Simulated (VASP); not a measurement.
# Native point defects of ZnAu, part 5 of 6

Aim: formation energies of the vacancies and antisites of ZnAu, in the two limits of its composition. The start is a cell from a database of measured crystal structures.

VASP 6.6.1, plane waves and PAW; the level of theory is named at each step.

So far, formation energy of the neutral defect (eV): step 7 (energies of this defect, 53 atoms, defect vacancy, element …) 0.450.

## 8. Relaxing the defect, 53 atoms, defect Au vacancy

This step: PBEsol; plane waves and PAW (Au, Zn) (VASP 6.6.1).

System of this step: Zn27Au26. The cell holds 53 atoms: 26 Au and 27 Zn. Cell: a = 9.374 Å, b = 9.374 Å, c = 9.374 Å, α = 90.0°, β = 90.0°, γ = 90.0°. It derives from ZnAu. Nearest the centre at fractional (0.000, 0.000, 0.000): Zn53 at 2.71 Å, Zn51 at 2.71 Å, Zn47 at 2.71 Å, Zn35 at 2.71 Å, Zn45 at 2.71 Å, Zn33 at 2.71 Å, Zn29 at 2.71 Å, Zn27 at 2.71 Å.

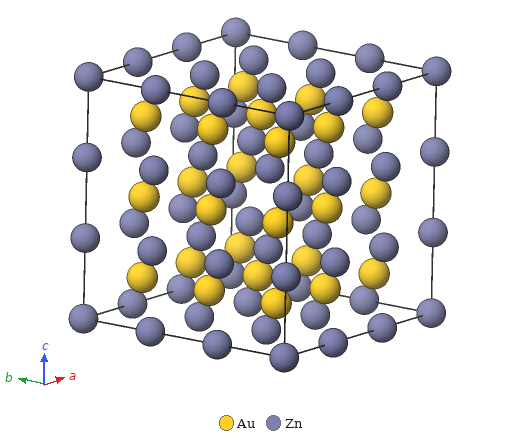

The cell of this step (gold yellow, zinc blue). Some periodic images of atoms are drawn too.

Input file INCAR:

```
SYSTEM = Zn27Au26
PREC = Normal
ENCUT = 300
EDIFF = 1E-05
NELM = 120
ISMEAR = 1
SIGMA = 0.2
LREAL = Auto
ALGO = Fast
GGA = PS
NBANDS = 360
LASPH = .TRUE.
LORBIT = 11
LWAVE = .FALSE.
LCHARG = .TRUE.
KPAR = 4
NCORE = 2
IBRION = 2
NSW = 50
ISIF = 2
EDIFFG = -0.03
POTIM = 0.4
MAXMIX = 40
ISYM = 2
```

Input file POSCAR:

```
Zn27Au26
1.0
    9.3744791451      0.0000000000      0.0000000000
    0.0000000000      9.3744791451      0.0000000000
    0.0000000000      0.0000000000      9.3744791451
Au Zn
26 27
Direct
    0.0000000000      0.0000000000      0.3333333300
    0.0000000000      0.0000000000      0.6666666700
    0.0000000000      0.3333333300      0.0000000000
    0.0000000000      0.3333333300      0.3333333300
    0.0000000000      0.3333333300      0.6666666700
    0.0000000000      0.6666666700      0.0000000000
    0.0000000000      0.6666666700      0.3333333300
    0.0000000000      0.6666666700      0.6666666700
    0.3333333300      0.0000000000      0.0000000000
    0.3333333300      0.0000000000      0.3333333300
    0.3333333300      0.0000000000      0.6666666700
    0.3333333300      0.3333333300      0.0000000000
    0.3333333300      0.3333333300      0.3333333300
    0.3333333300      0.3333333300      0.6666666700
    0.3333333300      0.6666666700      0.0000000000
    0.3333333300      0.6666666700      0.3333333300
    0.3333333300      0.6666666700      0.6666666700
    0.6666666700      0.0000000000      0.0000000000
    0.6666666700      0.0000000000      0.3333333300
    0.6666666700      0.0000000000      0.6666666700
    0.6666666700      0.3333333300      0.0000000000
    0.6666666700      0.3333333300      0.3333333300
    0.6666666700      0.3333333300      0.6666666700
    0.6666666700      0.6666666700      0.0000000000
    0.6666666700      0.6666666700      0.3333333300
    0.6666666700      0.6666666700      0.6666666700
    0.1666666700      0.1666666700      0.1666666700
    0.1666666700      0.1666666700      0.5000000000
    0.1666666700      0.1666666700      0.8333333300
    0.1666666700      0.5000000000      0.1666666700
    0.1666666700      0.5000000000      0.5000000000
    0.1666666700      0.5000000000      0.8333333300
    0.1666666700      0.8333333300      0.1666666700
    0.1666666700      0.8333333300      0.5000000000
    0.1666666700      0.8333333300      0.8333333300
    0.5000000000      0.1666666700      0.1666666700
    0.5000000000      0.1666666700      0.5000000000
    0.5000000000      0.1666666700      0.8333333300
    0.5000000000      0.5000000000      0.1666666700
    0.5000000000      0.5000000000      0.5000000000
    0.5000000000      0.5000000000      0.8333333300
    0.5000000000      0.8333333300      0.1666666700
    0.5000000000      0.8333333300      0.5000000000
    0.5000000000      0.8333333300      0.8333333300
    0.8333333300      0.1666666700      0.1666666700
    0.8333333300      0.1666666700      0.5000000000
    0.8333333300      0.1666666700      0.8333333300
    0.8333333300      0.5000000000      0.1666666700
    0.8333333300      0.5000000000      0.5000000000
    0.8333333300      0.5000000000      0.8333333300
    0.8333333300      0.8333333300      0.1666666700
    0.8333333300      0.8333333300      0.5000000000
    0.8333333300      0.8333333300      0.8333333300
```

Input file KPOINTS:

```
Automatic mesh
0
Monkhorst-Pack
3 3 3
0 0 0
```

PAW data sets: Au and Zn (PBE family, release 64).

Started as:

```sh
$ mpirun -np 8 vasp_std
```

Output:

```text
[... set-up lines as in an earlier step ...]
 entering main loop
       N       E                     dE             d eps       ncg     rms          rms(c)
DAV:   1     0.537782390710E+04    0.53778E+04   -0.18670E+05  2904   0.158E+03
DAV:   2     0.646943647350E+03   -0.47309E+04   -0.45059E+04  2880   0.444E+02
DAV:   3    -0.125971844869E+03   -0.77292E+03   -0.71640E+03  2928   0.161E+02
DAV:   4    -0.170231236525E+03   -0.44259E+02   -0.43058E+02  3136   0.439E+01
DAV:   5    -0.171074043401E+03   -0.84281E+00   -0.83711E+00  3056   0.519E+00    0.466E+01
RMM:   6    -0.157023358859E+03    0.14051E+02   -0.45619E+01  2880   0.141E+01    0.293E+01
RMM:   7    -0.156364378942E+03    0.65898E+00   -0.40201E+00  2880   0.319E+00    0.131E+01
RMM:   8    -0.156174384704E+03    0.18999E+00   -0.66704E-01  2880   0.151E+00    0.141E+00
RMM:   9    -0.156156198018E+03    0.18187E-01   -0.78269E-02  2880   0.623E-01    0.482E-01
RMM:  10    -0.156158183257E+03   -0.19852E-02   -0.43504E-02  2880   0.317E-01    0.549E-01
RMM:  11    -0.156156529320E+03    0.16539E-02   -0.10378E-02  2882   0.189E-01    0.991E-02
RMM:  12    -0.156156593282E+03   -0.63962E-04   -0.16742E-03  2937   0.808E-02    0.791E-02
RMM:  13    -0.156156598216E+03   -0.49342E-05   -0.30064E-04  3020   0.348E-02    0.387E-02
RMM:  14    -0.156156592228E+03    0.59879E-05   -0.11174E-04  2705   0.218E-02    0.139E-02
RMM:  15    -0.156156592771E+03   -0.54308E-06   -0.31104E-05  1898   0.111E-02
   1 F= -.15615659E+03 E0= -.15616934E+03  d E =-.156157E+03
 curvature:   0.00 expect dE= 0.000E+00 dE for cont linesearch  0.000E+00
 trial: gam= 0.00000 g(F)=  0.628E-01 g(S)=  0.000E+00 ort = 0.000E+00 (trialstep = 0.100E+01)
 search vector abs. value=  0.628E-01
 bond charge predicted
       N       E                     dE             d eps       ncg     rms          rms(c)
DAV:   1    -0.156207417876E+03   -0.50826E-01   -0.12917E+01  3008   0.601E+00    0.206E-01
RMM:   2    -0.156213116335E+03   -0.56985E-02   -0.57203E-02  2880   0.576E-01    0.157E-01
RMM:   3    -0.156213916517E+03   -0.80018E-03   -0.99274E-03  2914   0.216E-01    0.961E-02
RMM:   4    -0.156214026287E+03   -0.10977E-03   -0.22642E-03  2904   0.113E-01    0.854E-02
RMM:   5    -0.156214015667E+03    0.10620E-04   -0.68923E-04  2883   0.570E-02    0.345E-02
RMM:   6    -0.156214024474E+03   -0.88068E-05   -0.17437E-04  2942   0.279E-02    0.236E-02
RMM:   7    -0.156214018580E+03    0.58940E-05   -0.66925E-05  2610   0.182E-02
   2 F= -.15621402E+03 E0= -.15622786E+03  d E =-.574258E-01
[... from here on, the cycles between the ionic steps are left out ...]
   3 F= -.15631663E+03 E0= -.15633298E+03  d E =-.160040E+00
   4 F= -.15632555E+03 E0= -.15634256E+03  d E =-.168961E+00
   5 F= -.15635133E+03 E0= -.15636874E+03  d E =-.257769E-01
   6 F= -.15637187E+03 E0= -.15638948E+03  d E =-.463110E-01
   7 F= -.15638735E+03 E0= -.15640448E+03  d E =-.617988E-01
   8 F= -.15640750E+03 E0= -.15642321E+03  d E =-.201489E-01
   9 F= -.15641434E+03 E0= -.15642815E+03  d E =-.269821E-01
  10 F= -.15642790E+03 E0= -.15644043E+03  d E =-.135609E-01
  11 F= -.15643027E+03 E0= -.15644213E+03  d E =-.159390E-01
 curvature:  -6.07 expect dE=-0.747E-02 dE for cont linesearch -0.119E-04
 trial: gam=-0.03503 g(F)=  0.123E-02 g(S)=  0.000E+00 ort = 0.141E-03 (trialstep = 0.416E+01)
 search vector abs. value=  0.123E-02
 bond charge predicted
       N       E                     dE             d eps       ncg     rms          rms(c)
DAV:   1    -0.156429874639E+03    0.39708E-03   -0.47077E+00  2896   0.357E+00    0.147E-01
RMM:   2    -0.156432948510E+03   -0.30739E-02   -0.27366E-02  2880   0.421E-01    0.165E-01
RMM:   3    -0.156433129287E+03   -0.18078E-03   -0.45903E-03  2881   0.155E-01    0.109E-01
RMM:   4    -0.156433208441E+03   -0.79154E-04   -0.17643E-03  3090   0.842E-02    0.486E-02
RMM:   5    -0.156433244684E+03   -0.36243E-04   -0.44007E-04  2962   0.423E-02    0.373E-02
RMM:   6    -0.156433250518E+03   -0.58342E-05   -0.10627E-04  2405   0.209E-02    0.217E-02
RMM:   7    -0.156433250746E+03   -0.22816E-06   -0.27384E-05  2017   0.120E-02
  12 F= -.15643325E+03 E0= -.15644519E+03  d E =-.297656E-02
 trial-energy change:   -0.002977  1 .order   -0.002371   -0.005100    0.000359
 step:   3.9906(harm=  3.8841)  dis= 0.00520  next Energy=  -156.433258 (dE=-0.298E-02)
 reached required accuracy - stopping structural energy minimisation
```

Wall time 6.6 min (8 MPI ranks of AMD EPYC 7R43, shared host); peak memory 2.6 GiB; 52 min of CPU time.

From OUTCAR (step 8):

```text
   NELECT =     610.0000    total number of electrons

 E-fermi :   6.9005

 k-point     1 :       0.0000    0.0000    0.0000
  band No.  band energies     occupation
    ...
    299       6.7119      2.03629
    300       6.7119      2.03629
    301       6.9405      0.66889
    302       6.9405      0.66889
    303       6.9405      0.66889
    304       7.1053     -0.05487
    305       7.1053     -0.05487
    306       7.1053     -0.05487
    307       7.2333     -0.04028
    308       7.3745     -0.00405
    ...

  Total       -5.5578090     -5.5578090     -5.5578090     -0.0000000      0.0000000      0.0000000
  in kB      -10.8086824    -10.8086824    -10.8086824     -0.0000000      0.0000000      0.0000000
  external PRESSURE =     -10.8086824 kB  Pullay stress =       0.0000000 kB

 POSITION                                       TOTAL-FORCE (eV/Angst)
 -----------------------------------------------------------------------------------
      0.00000      9.37448      3.16718        -0.000000      0.000000     -0.005825
      0.00000      9.37448      6.20730        -0.000000      0.000000      0.005825
      0.00000      3.16718      0.00000        -0.000000     -0.005825     -0.000000
      0.00000      3.08591      3.08591        -0.000000     -0.013352     -0.013352
      0.00000      3.08591      6.28857        -0.000000     -0.013352      0.013352
      0.00000      6.20730      0.00000        -0.000000      0.005825     -0.000000
      0.00000      6.28857      3.08591        -0.000000      0.013352     -0.013352
      0.00000      6.28857      6.28857        -0.000000      0.013352      0.013352
      3.16718      9.37448      9.37448        -0.005825      0.000000     -0.000000
      3.08591      9.37448      3.08591        -0.013352      0.000000     -0.013352
      3.08591      9.37448      6.28857        -0.013352      0.000000      0.013352
      3.08591      3.08591      9.37448        -0.013352     -0.013352     -0.000000
      3.11984      3.11984      3.11984         0.011808      0.011808      0.011808
      3.11984      3.11984      6.25464         0.011808      0.011808     -0.011808
      3.08591      6.28857      0.00000        -0.013352      0.013352     -0.000000
      3.11984      6.25464      3.11984         0.011808     -0.011808      0.011808
      3.11984      6.25464      6.25464         0.011808     -0.011808     -0.011808
      6.20730      9.37448      0.00000         0.005825      0.000000     -0.000000
      6.28857      9.37448      3.08591         0.013352      0.000000     -0.013352
      6.28857      9.37448      6.28857         0.013352      0.000000      0.013352
      6.28857      3.08591      9.37448         0.013352     -0.013352     -0.000000
      6.25464      3.11984      3.11984        -0.011808      0.011808      0.011808
      6.25464      3.11984      6.25464        -0.011808      0.011808     -0.011808
      6.28857      6.28857      0.00000         0.013352      0.013352     -0.000000
[...]
-----------------------------------------------------------------------------------
    total drift:                               -0.000000      0.000000     -0.000000

  FREE ENERGIE OF THE ION-ELECTRON SYSTEM (eV)
  ---------------------------------------------------
  free  energy   TOTEN  =      -156.4332507464 eV

  energy  without entropy=     -156.4690800836  energy(sigma->0) =     -156.44519386

[... 8 parts as in an earlier step ...]

[... 8 further parts left out ...]
```

The steps of the relaxation:

```csv
step,energy less that of the first step (eV),largest force (eV/Å)
1,0.0000,0.3969
2,-0.0574,0.3404
3,-0.1600,0.1575
4,-0.1690,0.1693
5,-0.1947,0.1341
6,-0.2153,0.0709
7,-0.2308,0.1138
8,-0.2509,0.0827
9,-0.2577,0.0724
10,-0.2713,0.0522
11,-0.2737,0.0366
12,-0.2767,0.0205
```

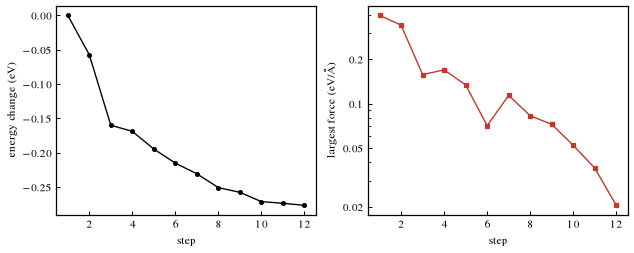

Energy and largest force along the relaxation.

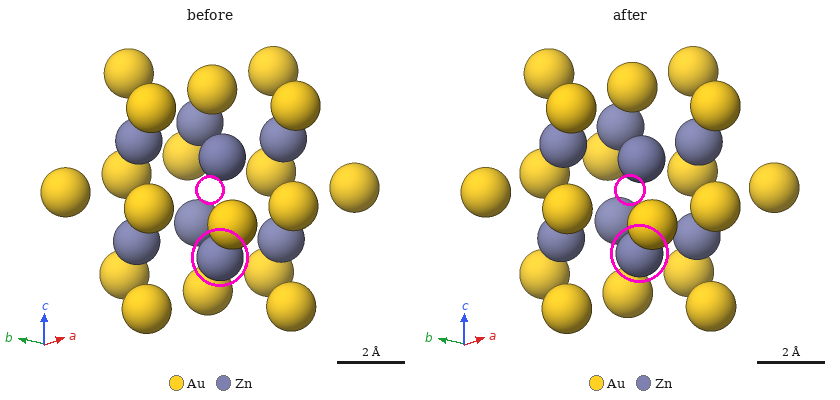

Before and after: the atoms that start within 5 Å of the centre. Zn53, which moves most, is ringed if it is among them. A ring with no atom in it marks the empty centre.

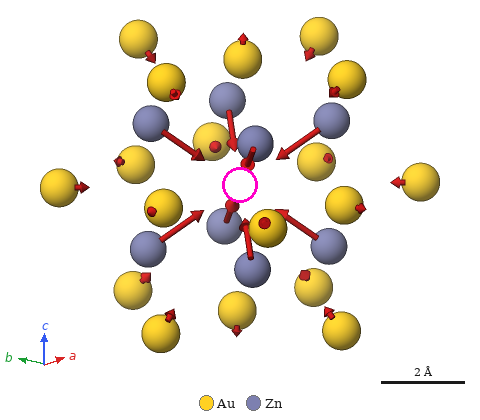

Displacements in the relaxation near the centre, exaggerated; the longest in the cell stands for 0.19 Å. A ring marks the centre wherever it is empty.

The atoms that moved most (Å):

```csv
atom,dx,dy,dz,length
Zn53,0.111,0.111,0.111,0.192
Zn51,0.111,0.111,-0.111,0.192
Zn47,0.111,-0.111,0.111,0.192
Zn35,-0.111,0.111,0.111,0.192
Zn45,0.111,-0.111,-0.111,0.192
Zn33,-0.111,0.111,-0.111,0.192
Zn29,-0.111,-0.111,0.111,0.192
Zn27,-0.111,-0.111,-0.111,0.192
```

This step gave:

```
electrons               : 610
free energy (TOTEN)     : -156.4333 eV
energy at zero smearing : -156.4452 eV
Fermi energy            : 6.901 eV
```

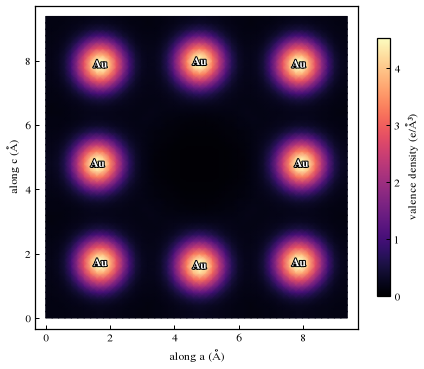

Valence density in the ac plane at fractional y = 0.000, through the centre, with atoms of Au within 0.45 Å of it. It is the smooth field of the valence electrons, not physical close to the nuclei.

The run ended after 12 ionic steps, 0.277 eV below its first step, once the forces on the free atoms met EDIFFG = -0.03.

The 8 first neighbours (Zn) lie 2.71 Å from the site in the perfect crystal and 2.51 Å on average after the relaxation (-7.1 %).

## 9. This defect's formation energies, 53 atoms, defect vacancy, element Au

This step: point defect, PBEsol; plane waves and PAW (VASP 6.6.1).

Derived from the runs above.

This step gave:

- formation energy of the neutral defect: 0.2918 eV

Formation energy:

```csv
formation energy (eV),largest move (Å)
0.2918,0.1918
```

The formation energy is the energy of the relaxed defect cell less that of the perfect cell, with each removed atom booked to its reference and each added atom taken from it.

References, in eV an atom: Au -3.939 (crystal Fm-3m) and Zn -1.593 (crystal P6_3/mmc). They were run at the supercell's cutoff and functional, without U, and count each element from its own phase.

(Part 5 of 6 ends here.)

[Lines on the potential files, build, host, timing and source positions are cut from VASP's logs without a mark.]

[Logs are printed without paths, hosts, clocks, repeated set-up lines and the standing remarks that a program may print on its own settings, such as how far it seeks lower states.]

[Hosts, paths, dates, database ids (printed as entryN), source tags and the programs' standing remarks are cut or masked in the printed files.]

[Runs that stopped without an error message from VASP are left out.]

[In band tables of VASP the shares of atoms and orbitals are scaled to a sum of 1 inside the atoms' spheres.]
